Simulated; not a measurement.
# AlO+ (triplet): the correlation ladder at distance Al1–O2 = 1.522 Å, cc-pVDZ

Aim: climb from Hartree-Fock through coupled cluster and multireference methods for AlO+ (triplet) at one geometry and basis, and see what each rung misses.

The runs use an electronic-structure code, Gaussian basis; cc-pVDZ, core rule «outside noble gas», up to 6 orbitals frozen.

To be run: UHF; CCSD(T) on ROHF; CCSD(T) on UHF; BCCD(T) on ROHF; CISD as a restricted active space (open shells left free, so some higher excitations enter); CCSDT(Q) on ROHF; CCSDT(Q) on UHF; CCSDTQ on ROHF; CCSDTQ on UHF; CASSCF and MRCISD+Q, 4 electrons in 4 orbitals; CASSCF and NEVPT2, 4 electrons in 4 orbitals; Full CI.

12 further runs of the same task are left out: 12 for a known fault of the program. Runs told in other sessions of the task aren't counted.

## Step 1: What is computed

The geometry derives from a PBE0/def2-TZVP stationary point (not a proven minimum). One bond is set to the value named and the two fragments are kept rigid.

2 atoms, charge 1, spin multiplicity 3.

Atoms are counted from 1 here; the program's logs count them from 0.

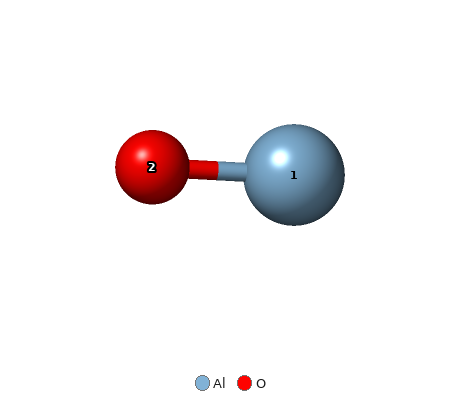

The geometry (aluminium light blue, oxygen red); atoms are numbered from 1 in the order of the file.

In the tables R marks a restricted open-shell determinant and U an unrestricted one; 'pair' is the active space of 4 electrons in 4 orbitals; energies count from the table's Hartree-Fock row.

## Step 2: UHF

File in.yaml:

```yaml
crystal:
  periodic: [false, false, false]
  atoms:
    - {symbol: Al, position_ang: [0.000000, 0.000000, 0.000000]}
    - {symbol: O, position_ang: [0.000000, 0.000000, 1.522000]}
basis:
  gaussian: {orbitals: cc-pVDZ}
total_charge: 1
magnetization: {spin_polarized: true, initial_magnetization: 2}
hamiltonian: {xc: hf}
output: {orbitals: {seedname: orbitals}}
```

Launch:

```sh
dft run in.yaml --threads 1 --pin off --events-out ev --progress --plain --max-ram 4096MiB --backend cpu
```

The program printed:

```text
Functional definition: HF
  name "HF"
  cite "Fock, Z. Phys. 61, 126 (1930) doi:10.1007/BF01340294"
  parent pbe
  exchange = exact_x
  correlation = 0
309 factors; integrals over basis functions are off by at most 4.6e-4 eV
mean field evaluation 1: about -8604.4105 eV, gradient 3.6e1 eV
mean field evaluation 2: about -8604.4141 eV, gradient 3.6e1 eV
mean field evaluation 4: about -8610.0429 eV, gradient 2.0e0 eV
mean field evaluation 8: about -8610.1253 eV, gradient 2.6e-3 eV
mean field evaluation 16: about -8609.7660 eV, gradient 1.0e0 eV
mean field evaluation 32: about -8609.1454 eV, gradient 7.2e-1 eV
mean field evaluation 64: about -8610.0372 eV, gradient 2.0e0 eV
mean field -8610.12532675 eV, -316.4162696054 hartree, gradient 1.3e-5 eV, S^2 2.006245; 4 other end points of the search recorded, 0 dependent functions left out
reference -8610.12532675 eV, -316.4162696054 hartree; 11, 9 occupied and 21, 23 virtual orbitals, 309 factors
Total energy: -8610.12532675 eV, -316.4162696054 hartree
```

Run time: 0.27 s. Hardware: 1 thread of AMD EPYC 7R13, shared host.

From the report: ⟨S²⟩ of the determinant 2.006 (pure triplet: 2.00).

## Step 3: CCSD(T) on ROHF

File in.yaml:

```yaml
crystal:
  periodic: [false, false, false]
  atoms:
    - {symbol: Al, position_ang: [0.000000, 0.000000, 0.000000]}
    - {symbol: O, position_ang: [0.000000, 0.000000, 1.522000]}
basis:
  gaussian: {orbitals: cc-pVDZ}
total_charge: 1
magnetization: {spin_polarized: false, initial_magnetization: 2}
correlation: {method: ccsd_t, electrons: outside_noble_gas}
```

Same command.

The program printed:

```text
Functional definition: HF
  name "HF"
  cite "Fock, Z. Phys. 61, 126 (1930) doi:10.1007/BF01340294"
  parent pbe
  exchange = exact_x
  correlation = 0
309 factors; integrals over basis functions are off by at most 4.6e-4 eV
mean field evaluation 1: about -8604.5831 eV, gradient 4.6e1 eV
mean field evaluation 2: about -8604.5866 eV, gradient 4.6e1 eV
mean field evaluation 4: about -8609.8031 eV, gradient 5.8e0 eV
mean field evaluation 8: about -8610.0179 eV, gradient 3.6e-1 eV
mean field evaluation 16: about -8609.7974 eV, gradient 5.8e0 eV
mean field evaluation 32: about -8609.0583 eV, gradient 2.9e-4 eV
mean field evaluation 64: about -8609.0591 eV, gradient 7.2e-3 eV
mean field evaluation 96: about -8604.3258 eV, gradient 1.4e-2 eV
mean field evaluation 128: about -8609.0583 eV, gradient 3.8e-2 eV
mean field evaluation 160: about -8609.0535 eV, gradient 3.3e-2 eV
mean field -8610.01985170 eV, -316.4123934689 hartree, gradient 2.2e-6 eV, S^2 2.000000; 8 other end points of the search recorded, 0 dependent functions left out
mean field evaluation 192: about -8610.1253 eV, gradient 2.6e-3 eV
mean field evaluation 224: about -8608.9957 eV, gradient 3.3e0 eV
determinant -8610.01985170 eV, -316.4123934689 hartree, with singles and doubles -8614.78493798 eV, -316.5875071599 hartree
determinant -8609.05832402 eV, -316.3770579784 hartree, with singles and doubles -8613.82559441 eV, -316.5522519339 hartree
6 core orbitals not correlated: weight in the atoms' cores, before any rotation towards them, 1.000 or more for the frozen orbitals, at most 0.000 for the correlated occupied ones
reference -8610.01985170 eV, -316.4123934689 hartree; 5, 3 occupied and 21, 23 virtual orbitals, 309 factors
second order -4.34018715 eV of doubles, -0.07067018 eV of singles
cycle   1  -4.76728524 eV  change   -7.7e-2 eV  update   2.2e-2
cycle   2  -4.78234268 eV  change   -1.5e-2 eV  update   7.1e-3
cycle   3  -4.78511078 eV  change   -2.8e-3 eV  update   4.3e-3
cycle   4  -4.78803759 eV  change   -2.9e-3 eV  update   1.5e-3
cycle   5  -4.78895714 eV  change   -9.2e-4 eV  update   8.1e-4
cycle   6  -4.78943839 eV  change   -4.8e-4 eV  update   3.1e-4
cycle   7  -4.78953620 eV  change   -9.8e-5 eV  update   1.3e-4
cycle   8  -4.78952160 eV  change    1.5e-5 eV  update   4.3e-5
cycle   9  -4.78951967 eV  change    1.9e-6 eV  update   1.6e-5
cycle  10  -4.78951651 eV  change    3.2e-6 eV  update   5.9e-6
perturbative correction -0.10499718 eV, -0.0038585752 hartree
Total energy: -8614.91436539 eV, -316.5922635293 hartree
```

It took 0.99 s on 1 thread of AMD EPYC 7R13, shared host.

From the report: correlation -4.8945 eV; T1 0.028; largest double amplitude 0.04.

## Step 4: CCSD(T) on UHF

Changes to in.yaml since step 3:

```diff
@@ -8,3 +8,3 @@
 total_charge: 1
-magnetization: {spin_polarized: false, initial_magnetization: 2}
+magnetization: {spin_polarized: true, initial_magnetization: 2}
 correlation: {method: ccsd_t, electrons: outside_noble_gas}
```

The command is unchanged.

The program printed:

```text
Functional definition: HF
  name "HF"
  cite "Fock, Z. Phys. 61, 126 (1930) doi:10.1007/BF01340294"
  parent pbe
  exchange = exact_x
  correlation = 0
309 factors; integrals over basis functions are off by at most 4.6e-4 eV
mean field evaluation 1: about -8604.4105 eV, gradient 3.6e1 eV
mean field evaluation 2: about -8604.4141 eV, gradient 3.6e1 eV
mean field evaluation 4: about -8610.0429 eV, gradient 2.0e0 eV
mean field evaluation 8: about -8610.1253 eV, gradient 2.6e-3 eV
mean field evaluation 16: about -8610.1190 eV, gradient 2.3e-1 eV
mean field evaluation 32: about -8609.1563 eV, gradient 9.8e-7 eV
mean field evaluation 64: about -8610.1251 eV, gradient 1.7e-1 eV
mean field evaluation 96: about -8606.1947 eV, gradient 7.4e0 eV
mean field evaluation 128: about -8610.1253 eV, gradient 2.2e-4 eV
mean field evaluation 160: about -8603.3190 eV, gradient 4.7e-4 eV
mean field evaluation 192: about -8602.1813 eV, gradient 5.7e-1 eV
mean field evaluation 224: about -8601.3675 eV, gradient 1.6e0 eV
mean field evaluation 256: about -8603.0004 eV, gradient 1.8e1 eV
mean field -8610.12532675 eV, -316.4162696054 hartree, gradient 3.1e-6 eV, S^2 2.006245; 9 other end points of the search recorded, 0 dependent functions left out
determinant -8610.12532675 eV, -316.4162696054 hartree, with singles and doubles -8614.78939053 eV, -316.5876707881 hartree
determinant -8609.15625445 eV, -316.3806568552 hartree, with singles and doubles -8613.82567089 eV, -316.5522547443 hartree
6 core orbitals not correlated: weight in the atoms' cores, before any rotation towards them, 1.000 or more for the frozen orbitals, at most 0.000 for the correlated occupied ones
reference -8610.12532675 eV, -316.4162696054 hartree; 5, 3 occupied and 21, 23 virtual orbitals, 309 factors
second order -4.30815756 eV of doubles, -0.00000000 eV of singles
cycle   1  -4.66623691 eV  change   -7.6e-2 eV  update   2.2e-2
cycle   2  -4.68091240 eV  change   -1.5e-2 eV  update   6.9e-3
cycle   3  -4.68356640 eV  change   -2.7e-3 eV  update   4.2e-3
cycle   4  -4.68615426 eV  change   -2.6e-3 eV  update   1.4e-3
cycle   5  -4.68683090 eV  change   -6.8e-4 eV  update   7.4e-4
cycle   6  -4.68719123 eV  change   -3.6e-4 eV  update   2.9e-4
cycle   7  -4.68724857 eV  change   -5.7e-5 eV  update   1.2e-4
cycle   8  -4.68723711 eV  change    1.1e-5 eV  update   4.1e-5
cycle   9  -4.68723751 eV  change   -4.1e-7 eV  update   1.5e-5
cycle  10  -4.68723617 eV  change    1.3e-6 eV  update   5.8e-6
perturbative correction -0.10290848 eV, -0.0037818171 hartree
Total energy: -8614.91547141 eV, -316.5923041747 hartree
```

Run time: 1.1 s. Hardware: 1 thread of AMD EPYC 7R13, shared host.

From the report: ⟨S²⟩ of the determinant 2.006 (pure triplet: 2.00); correlation -4.7901 eV; T1 0.024; largest double amplitude 0.04.

## Step 5: BCCD(T) on ROHF

Changes to in.yaml since step 4:

```diff
@@ -8,3 +8,3 @@
 total_charge: 1
-magnetization: {spin_polarized: true, initial_magnetization: 2}
-correlation: {method: ccsd_t, electrons: outside_noble_gas}
+magnetization: {spin_polarized: false, initial_magnetization: 2}
+correlation: {method: bccd_t, electrons: outside_noble_gas}
```

The command is unchanged.

The program printed:

```text
Functional definition: HF
  name "HF"
  cite "Fock, Z. Phys. 61, 126 (1930) doi:10.1007/BF01340294"
  parent pbe
  exchange = exact_x
  correlation = 0
309 factors; integrals over basis functions are off by at most 4.6e-4 eV
mean field evaluation 1: about -8604.5831 eV, gradient 4.6e1 eV
mean field evaluation 2: about -8604.5866 eV, gradient 4.6e1 eV
mean field evaluation 4: about -8609.8031 eV, gradient 5.8e0 eV
mean field evaluation 8: about -8610.0179 eV, gradient 3.6e-1 eV
mean field evaluation 16: about -8609.7974 eV, gradient 5.8e0 eV
mean field evaluation 32: about -8609.0583 eV, gradient 2.9e-4 eV
mean field evaluation 64: about -8609.0591 eV, gradient 7.2e-3 eV
mean field evaluation 96: about -8604.3258 eV, gradient 1.4e-2 eV
mean field evaluation 128: about -8609.0583 eV, gradient 3.8e-2 eV
mean field evaluation 160: about -8609.0535 eV, gradient 3.3e-2 eV
mean field -8610.01985170 eV, -316.4123934689 hartree, gradient 2.2e-6 eV, S^2 2.000000; 8 other end points of the search recorded, 0 dependent functions left out
mean field evaluation 192: about -8610.1253 eV, gradient 2.6e-3 eV
mean field evaluation 224: about -8608.9957 eV, gradient 3.3e0 eV
determinant -8610.01985170 eV, -316.4123934689 hartree, with singles and doubles -8614.78493798 eV, -316.5875071599 hartree
determinant -8609.05832402 eV, -316.3770579784 hartree, with singles and doubles -8613.82559441 eV, -316.5522519339 hartree
6 core orbitals not correlated: weight in the atoms' cores, before any rotation towards them, 1.000 or more for the frozen orbitals, at most 0.000 for the correlated occupied ones
reference -8610.01985170 eV, -316.4123934689 hartree; 5, 3 occupied and 21, 23 virtual orbitals, 309 factors
second order -4.34018715 eV of doubles, -0.07067018 eV of singles
cycle   1  -4.76046008 eV  change   -7.0e-2 eV  update   2.2e-2
cycle   2  -4.77264157 eV  change   -1.2e-2 eV  update   7.2e-3
cycle   3  -4.77200848 eV  change    6.3e-4 eV  update   4.1e-3
cycle   4  -4.77287002 eV  change   -8.6e-4 eV  update   1.8e-3
cycle   5  -4.77265101 eV  change    2.2e-4 eV  update   1.1e-3
cycle   6  -4.77314060 eV  change   -4.9e-4 eV  update   3.9e-4
cycle   7  -4.77308909 eV  change    5.2e-5 eV  update   1.6e-4
cycle   8  -4.77308640 eV  change    2.7e-6 eV  update   5.5e-5
cycle   9  -4.77307613 eV  change    1.0e-5 eV  update   2.2e-5
cycle  10  -4.77307041 eV  change    5.7e-6 eV  update   8.6e-6
perturbative correction -0.12049275 eV, -0.0044280270 hartree
Total energy: -8614.91341486 eV, -316.5922285981 hartree
```

Wall time 1.2 s (1 thread of AMD EPYC 7R13, shared host).

From the report: correlation -4.8936 eV; largest double amplitude 0.04.

## Step 6: CISD as a restricted active space (open shells left free, so some higher excitations enter)

Changes to in.yaml since step 5:

```diff
@@ -9,2 +9,2 @@
 magnetization: {spin_polarized: false, initial_magnetization: 2}
-correlation: {method: bccd_t, electrons: outside_noble_gas}
+correlation: {active_space: {ras: {orbitals: [3, 2, 21], electrons: 8, max_holes: 2, max_particles: 2}, fixed_orbitals: true}}
```

Same command.

The program printed:

```text
Functional definition: HF
  name "HF"
  cite "Fock, Z. Phys. 61, 126 (1930) doi:10.1007/BF01340294"
  parent pbe
  exchange = exact_x
  correlation = 0
309 factors; integrals over basis functions are off by at most 4.6e-4 eV
mean field evaluation 1: about -8604.5831 eV, gradient 4.6e1 eV
mean field evaluation 2: about -8604.5866 eV, gradient 4.6e1 eV
mean field evaluation 4: about -8609.8031 eV, gradient 5.8e0 eV
mean field evaluation 8: about -8610.0179 eV, gradient 3.6e-1 eV
mean field evaluation 16: about -8610.0198 eV, gradient 1.6e-1 eV
mean field evaluation 32: about -8609.5415 eV, gradient 2.1e0 eV
mean field evaluation 64: about -8609.9896 eV, gradient 2.1e0 eV
mean field -8610.01985170 eV, -316.4123934689 hartree, gradient 2.2e-6 eV, S^2 2.000000; 8 other end points of the search recorded, 0 dependent functions left out
reference -8610.01985170 eV, -316.4123934689 hartree; 11, 9 occupied and 21, 23 virtual orbitals, 309 factors
state -8614.65301996 eV, -316.5826592620 hartree
Total energy: -8614.65301996 eV, -316.5826592620 hartree
```

Run time: 0.82 s. Hardware: 1 thread of AMD EPYC 7R13, shared host.

From the report: 9,568 determinants.

## Step 7: CCSDT(Q) on ROHF

Changes to in.yaml since step 6:

```diff
@@ -9,2 +9,2 @@
 magnetization: {spin_polarized: false, initial_magnetization: 2}
-correlation: {active_space: {ras: {orbitals: [3, 2, 21], electrons: 8, max_holes: 2, max_particles: 2}, fixed_orbitals: true}}
+correlation: {method: ccsdt_q, electrons: outside_noble_gas}
```

Launched as before.

The program printed:

```text
Functional definition: HF
  name "HF"
  cite "Fock, Z. Phys. 61, 126 (1930) doi:10.1007/BF01340294"
  parent pbe
  exchange = exact_x
  correlation = 0
547 factors; integrals over basis functions are off by at most 1.9e-7 eV
mean field evaluation 1: about -8604.5827 eV, gradient 4.6e1 eV
mean field evaluation 2: about -8604.5867 eV, gradient 4.6e1 eV
mean field evaluation 4: about -8609.8031 eV, gradient 5.8e0 eV
mean field evaluation 8: about -8610.0180 eV, gradient 3.6e-1 eV
mean field evaluation 16: about -8609.7969 eV, gradient 5.8e0 eV
mean field evaluation 32: about -8609.0585 eV, gradient 2.9e-4 eV
mean field evaluation 64: about -8609.0593 eV, gradient 7.2e-3 eV
mean field evaluation 96: about -8604.3260 eV, gradient 1.6e-2 eV
mean field evaluation 128: about -8609.0585 eV, gradient 3.8e-2 eV
mean field evaluation 160: about -8609.0531 eV, gradient 3.5e-2 eV
mean field -8610.02003027 eV, -316.4124000311 hartree, gradient 2.3e-6 eV, S^2 2.000000; 8 other end points of the search recorded, 0 dependent functions left out
mean field evaluation 192: about -8610.1255 eV, gradient 2.6e-3 eV
mean field evaluation 224: about -8608.9958 eV, gradient 3.3e0 eV
determinant -8610.02003027 eV, -316.4124000311 hartree, with singles and doubles -8614.78512464 eV, -316.5875140196 hartree
determinant -8609.05849629 eV, -316.3770643091 hartree, with singles and doubles -8613.82577439 eV, -316.5522585479 hartree
6 core orbitals not correlated: weight in the atoms' cores, before any rotation towards them, 1.000 or more for the frozen orbitals, at most 0.000 for the correlated occupied ones
reference -8610.02003027 eV, -316.4124000311 hartree; 5, 3 occupied and 21, 23 virtual orbitals, 547 factors
second order -4.34020074 eV of doubles, -0.07066989 eV of singles
cycle   1  -4.60683865 eV  change   -1.9e-1 eV  update   6.9e-2
cycle   2  -4.76435428 eV  change   -1.6e-1 eV  update   3.5e-2
cycle   3  -4.91005332 eV  change   -1.5e-1 eV  update   2.4e-2
cycle   4  -4.91313121 eV  change   -3.1e-3 eV  update   1.0e-2
cycle   5  -4.90115246 eV  change    1.2e-2 eV  update   6.6e-3
cycle   6  -4.90817703 eV  change   -7.0e-3 eV  update   2.7e-3
cycle   7  -4.91145410 eV  change   -3.3e-3 eV  update   1.6e-3
cycle   8  -4.91093169 eV  change    5.2e-4 eV  update   6.7e-4
cycle   9  -4.91083019 eV  change    1.0e-4 eV  update   3.6e-4
cycle  10  -4.91092051 eV  change   -9.0e-5 eV  update   2.0e-4
cycle  11  -4.91097709 eV  change   -5.7e-5 eV  update   1.1e-4
cycle  12  -4.91104602 eV  change   -6.9e-5 eV  update   5.8e-5
cycle  13  -4.91107237 eV  change   -2.6e-5 eV  update   2.8e-5
cycle  14  -4.91105880 eV  change    1.4e-5 eV  update   9.9e-6
cycle  15  -4.91105613 eV  change    2.7e-6 eV  update   5.9e-6
cycle  16  -4.91105931 eV  change   -3.2e-6 eV  update   3.6e-6
cycle  17  -4.91106101 eV  change   -1.7e-6 eV  update   2.1e-6
cycle  18  -4.91106379 eV  change   -2.8e-6 eV  update   1.3e-6
cycle  19  -4.91106453 eV  change   -7.4e-7 eV  update   7.3e-7
cycle  20  -4.91106456 eV  change   -3.0e-8 eV  update   4.0e-7
perturbative correction -0.00816390 eV, -0.0003000178 hartree
Total energy: -8614.93925873 eV, -316.5931783427 hartree
```

It took 4.7 s on 1 thread of AMD EPYC 7R13, shared host.

From the report: correlation -4.9192 eV; T1 0.029; largest double amplitude 0.05.

## Step 8: CCSDT(Q) on UHF

Changes to in.yaml since step 7:

```diff
@@ -8,3 +8,3 @@
 total_charge: 1
-magnetization: {spin_polarized: false, initial_magnetization: 2}
+magnetization: {spin_polarized: true, initial_magnetization: 2}
 correlation: {method: ccsdt_q, electrons: outside_noble_gas}
```

Same command.

The program printed:

```text
Functional definition: HF
  name "HF"
  cite "Fock, Z. Phys. 61, 126 (1930) doi:10.1007/BF01340294"
  parent pbe
  exchange = exact_x
  correlation = 0
547 factors; integrals over basis functions are off by at most 1.9e-7 eV
mean field evaluation 1: about -8604.4101 eV, gradient 3.6e1 eV
mean field evaluation 2: about -8604.4141 eV, gradient 3.6e1 eV
mean field evaluation 4: about -8610.0431 eV, gradient 2.0e0 eV
mean field evaluation 8: about -8610.1255 eV, gradient 2.6e-3 eV
mean field evaluation 16: about -8610.1185 eV, gradient 2.3e-1 eV
mean field evaluation 32: about -8609.1564 eV, gradient 9.8e-7 eV
mean field evaluation 64: about -8610.1252 eV, gradient 1.7e-1 eV
mean field evaluation 96: about -8606.1949 eV, gradient 7.4e0 eV
mean field evaluation 128: about -8610.1255 eV, gradient 2.2e-4 eV
mean field evaluation 160: about -8603.3192 eV, gradient 4.7e-4 eV
mean field evaluation 192: about -8602.1816 eV, gradient 5.7e-1 eV
mean field evaluation 224: about -8601.3677 eV, gradient 1.6e0 eV
mean field evaluation 256: about -8602.5479 eV, gradient 2.0e1 eV
mean field -8610.12550476 eV, -316.4162761473 hartree, gradient 3.1e-6 eV, S^2 2.006245; 9 other end points of the search recorded, 0 dependent functions left out
determinant -8610.12550476 eV, -316.4162761473 hartree, with singles and doubles -8614.78957756 eV, -316.5876776611 hartree
determinant -8609.15642721 eV, -316.3806632040 hartree, with singles and doubles -8613.82585064 eV, -316.5522613503 hartree
6 core orbitals not correlated: weight in the atoms' cores, before any rotation towards them, 1.000 or more for the frozen orbitals, at most 0.000 for the correlated occupied ones
reference -8610.12550476 eV, -316.4162761473 hartree; 5, 3 occupied and 21, 23 virtual orbitals, 547 factors
second order -4.30817145 eV of doubles, -0.00000000 eV of singles
cycle   1  -4.50937051 eV  change   -2.0e-1 eV  update   6.8e-2
cycle   2  -4.66542111 eV  change   -1.6e-1 eV  update   3.4e-2
cycle   3  -4.80590109 eV  change   -1.4e-1 eV  update   2.3e-2
cycle   4  -4.80886328 eV  change   -3.0e-3 eV  update   9.4e-3
cycle   5  -4.79819469 eV  change    1.1e-2 eV  update   6.0e-3
cycle   6  -4.80420791 eV  change   -6.0e-3 eV  update   2.6e-3
cycle   7  -4.80724682 eV  change   -3.0e-3 eV  update   1.6e-3
cycle   8  -4.80673769 eV  change    5.1e-4 eV  update   6.7e-4
cycle   9  -4.80666903 eV  change    6.9e-5 eV  update   3.6e-4
cycle  10  -4.80675670 eV  change   -8.8e-5 eV  update   2.0e-4
cycle  11  -4.80682427 eV  change   -6.8e-5 eV  update   1.1e-4
cycle  12  -4.80689248 eV  change   -6.8e-5 eV  update   5.8e-5
cycle  13  -4.80691639 eV  change   -2.4e-5 eV  update   2.9e-5
cycle  14  -4.80690211 eV  change    1.4e-5 eV  update   1.0e-5
cycle  15  -4.80690004 eV  change    2.1e-6 eV  update   5.7e-6
cycle  16  -4.80690325 eV  change   -3.2e-6 eV  update   3.5e-6
cycle  17  -4.80690516 eV  change   -1.9e-6 eV  update   2.1e-6
cycle  18  -4.80690820 eV  change   -3.0e-6 eV  update   1.3e-6
cycle  19  -4.80690864 eV  change   -4.4e-7 eV  update   7.5e-7
perturbative correction -0.01057027 eV, -0.0003884502 hartree
Total energy: -8614.94298367 eV, -316.5933152319 hartree
```

It took 4.3 s on 1 thread of AMD EPYC 7R13, shared host.

From the report: ⟨S²⟩ of the determinant 2.006 (pure triplet: 2.00); correlation -4.8175 eV; T1 0.025; largest double amplitude 0.05.

(Continued in part 2 of 2.)
